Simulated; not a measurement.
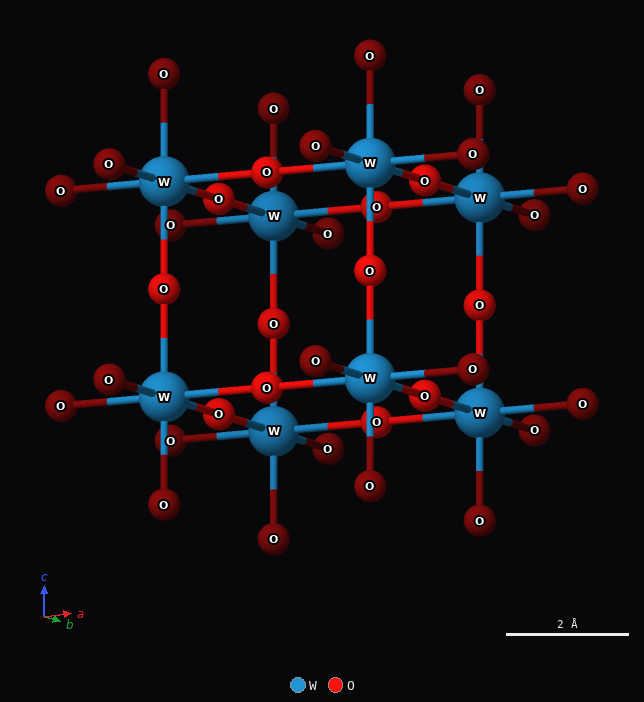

Fig. 1: The input geometry (ball-and-stick view of the cell of the calculation, set on other vectors, seen at an oblique angle; neighbours outside the cell are drawn fainter). Near neighbours in the crystal (not all of them lie inside the picture): W has 6 O at 1.80 to 1.92 Å; O has 2 W at 1.80 to 1.92 Å.

Single-point calculation of WO3

WO3 (4 atoms in the cell), computed with DFT PBE+U, scalar-relativistic, plane waves, PAW, Ueff = 6.2 eV on W d, no spin polarisation.

The structure derives from a Materials Project entry. It belongs to a series of runs on one base structure; here: band edges sought over the zone.

The input:
```yaml
crystal:
  lattice:
    - [3.5975648366, 0.0, 0.0]
    - [0.0, 3.8443130353, 0.0]
    - [0.0, 0.0, 3.8443130353]
  atoms:
    - { symbol: W, position: [0.0, 0.0, 0.0] }
    - { symbol: O, position: [0.0, 0.0, 0.5] }
    - { symbol: O, position: [0.0, 0.5, 0.0] }
    - { symbol: O, position: [0.5, 0.0, 0.0] }
basis:
  ecutwfc: 420
kpoints:
  mp_grid: { grid: [8, 8, 8] }
  band_path: { path: [VBM, CBM], npoints: 2 }
hamiltonian:
  xc: pbe
  hubbard: { sites: [{ species: W, l: d, u_eff: 6.2 }] }
scf:
  occupations: { method: gaussian, width: 0.02 }
output:
  forces: true
  stress: true
  eigenvalues: true
checkpoint:
  read: start.run
  write: ck
  compress: false
  write_wavefunctions: false
  write_every: 100000
```

Machine: 1 thread of Intel Xeon (Granite Rapids), 192 GiB of memory available, shared host.

Run as:
```bash
dft run input.yaml --threads 1 --pin off --max-ram 2560MiB --backend cpu --events-out ev --progress --plain --runs-dir out
```

What the program printed:
```
W: projections on atomic orbitals take those of the free atom [Kr 4d10 4f14] 5s2 5p6 5d4 6s2, of charge +0.00 (hamiltonian.pseudopotentials.projection_atoms); the dataset's partial waves leave at most 6.5e-5 of an orbital's norm unspanned inside its sphere
O: projections on atomic orbitals take those of the free atom [He] 2s2 2p4, of charge +0.00 (hamiltonian.pseudopotentials.projection_atoms); the dataset's partial waves leave at most 1.9e-8 of an orbital's norm unspanned inside its sphere
Engine: dft, x86_64-unknown-linux-gnu
Pseudopotentials: kind: paw
Pseudopotential: W, paw, valence charge 14, recommended cutoff 420 eV (normal), W.paw
Pseudopotential: O, paw, valence charge 6, recommended cutoff 420 eV (normal), O.paw
Functional definition: PBE
  parameter kappa = 0.804
  parameter beta = 0.06672455060314922
  exchange = pbe_x(kappa = kappa, mu = beta*pi^2/3)
  correlation = pbe_c(beta = beta)
Crystal: 4 atoms, lattice volume = 53.167 Å³
Basis set: ecut = 420 eV, 1029 PW (Γ), exchange–correlation on 50×54×54 points (8 copies of the dense FFT grid, shifted against one another)
Bands: 20, of which v1, the nominal top of the filled ones, is band 16 counted from 1 (15 counted from 0)
Symmetry: 16 space group operations
Space group: P4/mmm (ITA 123), of the structure as read, at distance tolerance 3.8e-5 Å
k-points: 75 of 512
Non-local potential: W, projectors of the file, l = 0: 3, l = 1: 2, l = 2: 2, l = 3: 1
Non-local potential: O, projectors of the file, l = 0: 2, l = 1: 2, l = 2: 1
PAW form: soft (Blöchl's): semilocal exchange-correlation on the pseudo side does not see the compensation charge
PAW one-centre angular grid: W, 590 points (default); XC on 64 Gauss nodes
PAW one-centre angular grid: O, 110 points (default); XC on 64 Gauss nodes
Initial density: read from a saved state, or passed on in memory by an earlier SCF of this step, an earlier step, the calling program or the single point that the run made first
Stability of the state it starts from, as read at its close in the unpolarized treatment: not read negative (Ritz values of 1 − χ₀K, real part plus size of imaginary part, from 1.0 to 2.1, by its mixing steps under the symmetry group of the SCF that read it)
Initial wavefunctions: pseudopotential atomic-orbital guess
Functional: x = pbe(κ = 0.804, μ = 0.2195149727645171), c = pbe(β = 0.06672455060314922)
iter 1 solved again at ethr=1.43e-8 eV; its pass at ethr=3.10e-3 eV (dr2=4.57e-6 eV) is discarded
SCF iter   1: F=—  HF=-12080.687886 eV  |F-HF|=—  |Δ(HF+E_count)|=         —  Δρ=1.63e-7  dr2=5.77e-12  ethr=1.43e-8  ⟨swp⟩=4.0  Hψ=12917  notcnv=0
eigensolver tolerance schedule: the retry pair's looser diagonalisation over-reported the residual by 793038.55 of it (diagonalisation noise at an unbounded share of the residual, at the tolerance the schedule requests for it); recorded, not acted on — ethr = c·dr2/N_el stays at c = 1.0e-1
preconditioner: auto → Resta (q_TF=auto, 2.507 Å⁻¹)  ε∞=5.5  [insulator: Δε(μ)=0.967 eV  Ē_g=11.764 eV  σ=0.020 eV  W_gap=1.00  n_scr=18 (ndim 8)  ℏωp=24.9 eV  f_vac=0.198  D(μ)=0.00/eV (n_scr^D=0)  ε∞_Penn≈5.5]
SCF iter   2: F=-12080.687886 eV  HF=-12080.687886 eV  |F-HF|=1.09e-11  |Δ(HF+E_count)|=   1.70e-9  Δρ=1.09e-7  dr2=6.28e-12  ethr=1.00e-12  ⟨swp⟩=6.8  Hψ=6335  notcnv=0
SCF 1 converged in 2 iterations: F = -12080.687886 eV  dr2 = 6.28e-12
  greatest PAW one-centre occupation: 1.000 electrons in one spin orbital (limit 2), on the W atom at site 0 (counted from 0), in its partial waves of l = 0
NSCF: frozen V_eff on 40 k-points
NSCF: frozen V_eff on 40 k-points
NSCF: frozen V_eff on 40 k-points
NSCF: frozen V_eff on 40 k-points
NSCF: frozen V_eff on 35 k-points
NSCF: frozen V_eff on 10 k-points
NSCF: frozen V_eff on 10 k-points
NSCF: frozen V_eff on 10 k-points
NSCF: frozen V_eff on 10 k-points
NSCF: frozen V_eff on 5 k-points
NSCF: frozen V_eff on 3 k-points
SCF converged after 2 iterations
Free energy (F): -12080.687886 eV
Harris-Foulkes:  -12080.687886 eV  (|F-HF|=1.09e-11)
Internal energy: -12080.687886 eV  (E = F + TS)
E sigma→0 (E₀):  -12080.687886 eV
Fermi energy:    7.441051 eV
--- Per-component energies (eV) ---
  E_band       = -336.094940
  E_kinetic    = 975.912545
  E_local      = -2698.216717  (includes V_loc(G=0)·N_el)
  E_nonlocal   = 140.655064
  E_hartree    = 996.211115
  E_xc         = -486.726682
  E_vxc        = -518.866451  (∫ρ·V_xc dr)
  E_hubbard    = 7.008811  (on-site DFT+U / exact-exchange correction)
  E_vhub       = 3.213885  (the Hubbard potential's part of the band-sum identity)
  E_paw        = -9036.291364  (= ΣΔE_a)
  E_vpaw       = -231.223038  (= ΣTr[D̂ρ^β])
  E_aug_tail   = 0.007523  (compensation charges beyond the density's cutoff)
  E_ewald      = -1979.248180
  E_smearing   = -0.000000  (= −TS)
  E_closure    = -0.000000  (closes the sum)
  Σ components = -12080.687886   (vs F -12080.687886, Δ=0.00e0)
--- Forces (eV/Å), atoms counted from 1 ---
  atom   1  W     -0.00000000     0.00000000     0.00000000
  atom   2  O      0.00000000     0.00000000     0.00000000
  atom   3  O      0.00000000     0.00000000     0.00000000
  atom   4  O     -0.00000000    -0.00000000     0.00000000
  max |Σ_I F_I| component: 4.54e-30 eV/Å
--- Stress (GPa, compression-positive) ---
       49.836514       0.000000       0.000000
        0.000000      -0.003817       0.000000
        0.000000       0.000000      -0.003817
  P = ⅓ Tr σ = 16.6096 GPa (166.096 kbar)
--- Band table (eV; the first three rows and the last of 75) ---
  k-point 0: bands = ["-68.7558", "-33.1409", "-32.8803", "-32.8803", "-12.4116", "-10.9790", "-10.4724", "3.3196", "3.3196", "3.8432", "5.2297", "5.2297", "5.7679", "5.8404", "5.8404", "5.8744", "7.9248", "7.9248", "7.9801", "12.1431"]
  k-point 1: bands = ["-68.7558", "-33.1404", "-32.8888", "-32.8798", "-12.3900", "-10.9067", "-10.3987", "2.9513", "3.3342", "3.8427", "4.8410", "5.1044", "5.3822", "5.5160", "5.5940", "5.8173", "7.9309", "8.5428", "8.5933", "12.4835"]
  k-point 2: bands = ["-68.7553", "-33.1394", "-32.9095", "-32.8788", "-12.3449", "-10.7913", "-10.1229", "1.7793", "3.3812", "3.8365", "4.2334", "4.5401", "4.7245", "5.3758", "5.4058", "5.8215", "7.9459", "9.6572", "9.7131", "12.6377"]
  k-point 74: bands = ["-68.7550", "-33.2730", "-32.9273", "-32.9273", "-9.9778", "-9.4321", "-9.4321", "-1.5124", "0.0249", "0.2245", "0.9827", "0.9827", "1.9850", "6.6934", "6.6934", "6.9576", "12.3118", "12.9539", "12.9539", "15.7630"]
Occupation matrices written to [file]
```

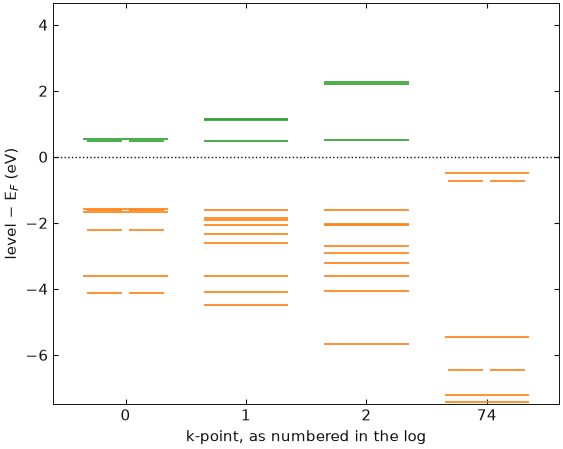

Fig. 2: Kohn–Sham levels near the Fermi level (dotted) at the few k-points that the log prints; levels within 0.02 eV of each other stand side by side. Among these points the highest filled and lowest empty levels are 0.97 eV apart, which is the gap on the mesh.

Results in brief:

```tsv
quantity	value
outcome	converged
space group (tolerance 0.01 Å)	P4/mmm (123)
electrons treated	32
free energy	−12080.6879 eV
Fermi energy	7.441 eV
gap on the k-point mesh	0.97 eV
gap on the band path	0.97 eV
pressure	16.61 GPa
largest force (length of the vector)	under 0.001 eV/Å
wall time	6.6 s
peak memory	0.45 GiB
```

Remarks:

Spin–orbit coupling is left out, which matters for W.
